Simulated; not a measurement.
**Single-point calculation, with input and output: CdO**

CdO (Fm-3m, 2 atoms in the cell), computed with DFT, PBEsol, all-electron LAPW, no spin polarisation.

The structure derives from an entry of the Crystallography Open Database. Figures and captions count atoms from 1; the log counts them from 0 in places.

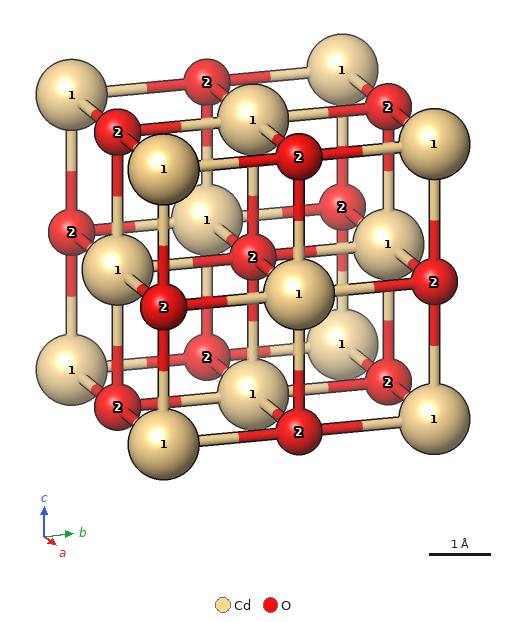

Fig. 1: The structure as given in the input (ball-and-stick view of the cell 4 times as large as that of the calculation, set on its symmetry axes, seen slightly off an axis; atoms are numbered from 1 in the order of the input). Near neighbours in the crystal (not all of them lie inside the picture): Cd has 6 O at 2.35 Å; O has 6 Cd at 2.35 Å.

**The input**
```yaml
crystal:
  lattice:
    - [0.0, 2.34550469417, 2.34550469417]
    - [2.34550469417, 0.0, 2.34550469417]
    - [2.34550469417, 2.34550469417, 0.0]
  atoms:
    - { symbol: Cd, position: [0.0, 0.0, 0.0] }
    - { symbol: O, position: [0.5, 0.5, 0.5] }
kpoints:
  mp_grid: { grid: [14, 14, 14] }
scf:
  occupations: { method: fermi_dirac, width: 0.1 }
  algorithm: density_mixing
hamiltonian:
  xc: pbesol
  pseudopotentials: { kind: all_electron, lapw: { basis_error: 0.001 } }
output:
  forces: true
  stress: true
  eigenvalues: true
  eigenstates:
    nscf_kmesh: { grid: [20, 20, 20] }
    de_dk: true
    e_range: [-14, 14]
  optics:
    e_range: [0, 25]
    de: 0.2
    sigma: 0.25
    bands: { spectra_wanted_up_to: 25 }
    nscf_kmesh: { grid: [20, 20, 20] }
    drude_damping: 0.1
checkpoint:
  write: ck
  write_wavefunctions: false
```

Command:
```bash
dft run input.yaml --threads 1 --pin off --max-ram 3072MiB --backend cpu --events-out ev --progress --plain --runs-dir out
```

**Log**
```
LAPW: plane waves up to 8.971 Å⁻¹, error target 1.0e-3 eV per atom; small_component_spin mean_spin; O in spheres of 1.044 Å, 8 of its electrons in bands, Dirac shells []; Cd in spheres of 1.301 Å, 30 of its electrons in bands, Dirac shells [] (how accurate: hamiltonian.pseudopotentials.lapw.basis_error, Limitations)
Engine: dft, x86_64-unknown-linux-gnu
Pseudopotentials: kind: all_electron
Pseudopotential: Cd, LAPW, valence charge 30, lapw/all_electron/scalar/gaussian/Cd, Koelling and Harmon's equation, gaussian nucleus
Pseudopotential: O, LAPW, valence charge 8, lapw/all_electron/scalar/gaussian/O, Koelling and Harmon's equation, gaussian nucleus
Functional definition: PBEsol
  exchange = pbesol_x
  correlation = pbesol_c
Crystal: 2 atoms, lattice volume = 25.807 Å³
Basis set: ecut = 306.65151388653175 eV, 331 PW (Γ), exchange–correlation at level 2
Bands: 23, of which v1, the nominal top of the filled ones, is band 19 counted from 1 (18 counted from 0)
Symmetry: 48 space group operations
Space group: Fm-3m (ITA 225), of the structure as read, at distance tolerance 3.0e-5 Å
k-points: 104 of 2744
Non-local potential: Cd, projectors of the file, none
Non-local potential: O, projectors of the file, none
Initial density: superposition of atomic densities (chi_scale 0.1, normalization cell, long waves kept (reshape's long-wave potential 0.00 eV rms))
Initial wavefunctions: plane waves of lowest kinetic energy (no species holds an atomic orbital)
Functional: x = pbesol(κ = 0.804, μ = 0.12345679012345678), c = pbesol(β = 0.046)
iter 1 solved again at ethr=8.02e-3 eV; its pass at ethr=1.00e-1 eV (dr2=3.05e0 eV) is discarded
SCF iter   1: F=—  HF=-154208.074545 eV  |F-HF|=—  |Δ(HF+E_count)|=         —  Δρ=9.27e-2  dr2=3.05e0  ethr=8.02e-3  ⟨swp⟩=2.0  Hψ=14028  notcnv=0
preconditioner: auto → none  [insulator: Δε(μ)=0.933 eV  Ē_g=15.445 eV  σ=0.100 eV  W_gap=0.90  n_scr=14 (ndim 8)  ℏωp=31.0 eV  f_vac=0.003  D(μ)=0.00/eV (n_scr^D=0)  ε∞_Penn≈5.0]
SCF iter   2: F=—  HF=-154207.363468 eV  |F-HF|=—  |Δ(HF+E_count)|=   7.11e-1  Δρ=4.66e-2  dr2=6.20e-1  ethr=8.01e-3  ⟨swp⟩=3.0  Hψ=7177  notcnv=0
SCF iter   3: F=—  HF=-154206.464653 eV  |F-HF|=—  |Δ(HF+E_count)|=   8.99e-1  Δρ=1.42e-2  dr2=7.38e-2  ethr=1.63e-3  ⟨swp⟩=3.0  Hψ=7439  notcnv=0
iter 4 solved again at ethr=5.22e-6 eV; its pass at ethr=1.94e-4 eV (dr2=1.99e-3 eV) is discarded
SCF iter   4: F=—  HF=-154206.447326 eV  |F-HF|=—  |Δ(HF+E_count)|=   1.73e-2  Δρ=2.34e-3  dr2=1.99e-3  ethr=5.22e-6  ⟨swp⟩=2.0  Hψ=11764  notcnv=0
SCF iter   5: F=—  HF=-154206.444582 eV  |F-HF|=—  |Δ(HF+E_count)|=   2.74e-3  Δρ=1.28e-3  dr2=5.82e-4  ethr=5.22e-6  ⟨swp⟩=2.0  Hψ=6870  notcnv=0
SCF iter   6: F=—  HF=-154206.444275 eV  |F-HF|=—  |Δ(HF+E_count)|=   3.06e-4  Δρ=1.63e-4  dr2=8.10e-6  ethr=1.53e-6  ⟨swp⟩=2.0  Hψ=6870  notcnv=0
SCF iter   7: F=—  HF=-154206.444277 eV  |F-HF|=—  |Δ(HF+E_count)|=   2.03e-6  Δρ=9.06e-6  dr2=1.12e-8  ethr=2.13e-8  ⟨swp⟩=2.0  Hψ=6870  notcnv=0
SCF iter   8: F=—  HF=-154206.444277 eV  |F-HF|=—  |Δ(HF+E_count)|=   2.51e-8  Δρ=9.88e-7  dr2=2.08e-10  ethr=2.95e-11  ⟨swp⟩=3.0  Hψ=7278  notcnv=0
SCF iter   9: F=-154206.444277 eV  HF=-154206.444277 eV  |F-HF|=5.82e-11  |Δ(HF+E_count)|=  2.91e-10  Δρ=1.12e-7  dr2=3.50e-12  ethr=7.28e-12 (applied; sched 1.00e-12)  ⟨swp⟩=2.0  Hψ=6870  notcnv=0
SCF 1 converged in 9 iterations: F = -154206.444277 eV  dr2 = 3.50e-12
NSCF: frozen V_eff on 256 k-points
the basis was enlarged: its passes take 18.2 MiB over the memory plan, 1 of 1 planned eigensolver slots
NSCF: frozen V_eff on 256 k-points
SCF converged after 9 iterations
Free energy (F): -154206.444277 eV
Harris-Foulkes:  -154206.444277 eV  (|F-HF|=5.82e-11)
Internal energy: -154206.440422 eV  (E = F + TS)
E sigma→0 (E₀):  -154206.442350 eV
Entropy (-TS):   -0.003856 eV (-1.928 meV/atom)
Fermi energy:    13.892128 eV
--- Per-component energies (eV) ---
  E_band       = -5046.184373
  E_kinetic    = 161426.012425
  E_xc         = -4364.673689
  E_electrostatic = -311267.779157  (all electrons and nuclei)
  E_smearing   = -0.003856  (= −TS)
  E_closure    = 0.000000  (closes the sum)
  E_atoms      = -154197.890198  (free atoms, spherical and without spin; not in F)
  Σ components = -154206.444277   (vs F -154206.444277, Δ=0.00e0)
  Basis errors (estimates in eV, not in F): energy 3.7e-4 per atom: plane waves 3.3e-4 (1.8e-4 summed), levels above the bands 4.3e-58, relativity 4.5e-8, radial functions 4.1e-5, core shells 4.2e-8; eigenvalues (radial functions only) 5.9e-5; not estimated: angular momenta, meshes, grids; target (lapw.basis_error) 1.0e-3; muffin-tin radii O 1.044 Å, Cd 1.301 Å
--- Forces (eV/Å), atoms counted from 1 ---
  atom   1  Cd    -0.00000000     0.00000000    -0.00000000
  atom   2  O      0.00000000    -0.00000000    -0.00000000
  max |Σ_I F_I| component: 1.94e-30 eV/Å
--- Stress (GPa, compression-positive) ---
       -0.005910       0.000000      -0.000000
        0.000000      -0.005910      -0.000000
       -0.000000      -0.000000      -0.005910
  P = ⅓ Tr σ = -0.0059 GPa (-0.059 kbar)
--- Band table (eV; the first three rows and the last of 104) ---
  k-point 0: bands = ["-489.3461", "-374.0697", "-374.0697", "-374.0697", "-374.0583", "-374.0583", "-86.6444", "-47.7637", "-47.7637", "-47.7637", "-3.7309", "6.9523", "6.9523", "6.9523", "7.2566", "7.2566", "12.2088", "12.2088", "12.2088", "13.1216", "27.9317", "30.5415", "30.5415"]
  k-point 1: bands = ["-489.3461", "-374.0697", "-374.0697", "-374.0697", "-374.0583", "-374.0583", "-86.6443", "-47.7645", "-47.7638", "-47.7638", "-3.6940", "6.9308", "6.9640", "6.9640", "7.2159", "7.2159", "11.6300", "12.2855", "12.2855", "13.7752", "27.4159", "29.9157", "30.0796"]
  k-point 2: bands = ["-489.3461", "-374.0697", "-374.0697", "-374.0697", "-374.0583", "-374.0583", "-86.6442", "-47.7669", "-47.7642", "-47.7642", "-3.5886", "6.8558", "6.9463", "6.9463", "7.1604", "7.1604", "10.8826", "12.4946", "12.4946", "14.7542", "26.0401", "29.0678", "29.0678"]
  k-point 103: bands = ["-489.3461", "-374.0697", "-374.0697", "-374.0697", "-374.0583", "-374.0583", "-86.6430", "-47.7764", "-47.7743", "-47.7707", "-2.9576", "6.7072", "6.7690", "6.9207", "7.6678", "7.8761", "10.3429", "10.7518", "11.6924", "19.4356", "22.2736", "22.6393", "24.4550"]
--- Fermi surface from the table of eigenstates, both spin states counted (twice the sheets' area in a run without spin) ---
  How far the three rows differ hints at the mesh's error and does not bound it.
  reading                E - E_F (eV)   area (Å⁻²)  resistivity times mean free path along x, y, z (Ω·m²), under one mean free path over the surface
  by tetrahedra               -0.2909        1.628  1.8783e-14  1.8783e-14  1.8783e-14
  by the states' slopes       -0.2674        2.297  1.3307e-14  1.3307e-14  1.3307e-14
    Levels without a row of the table stand so near this one that some of the area may be left out (raise output.eigenstates.top_band, widen output.eigenstates.e_range).
  on every second point  not read: on its mesh, or on one of the eight of every second point, the electrons fill whole bands (an insulator's do; a metal wants a denser output.eigenstates.nscf_kmesh)
  Much of the surface is in small pockets or band crossings between mesh points, so any row can be far off (take a denser output.eigenstates.nscf_kmesh).
```

**Results in brief**

| quantity | value |
| --- | --- |
| outcome | converged |
| space group (tolerance 0.01 Å) | Fm-3m (225) |
| electrons in bands (core shells apart) | 38 |
| free energy | −154206.4443 eV |
| Fermi energy | 13.892 eV |
| pressure | −0.01 GPa |
| largest force (length of the vector) | under 0.001 eV/Å |
| hardware | 1 thread of Intel Xeon (Granite Rapids), 64 GiB of memory available, shared host |
| wall time | 90 s |
| peak memory | 0.62 GiB |

Settings chosen away from the usual ones: scf.algorithm = "density_mixing". Warnings of the run: the optical spectrum is taken on partly filled bands.
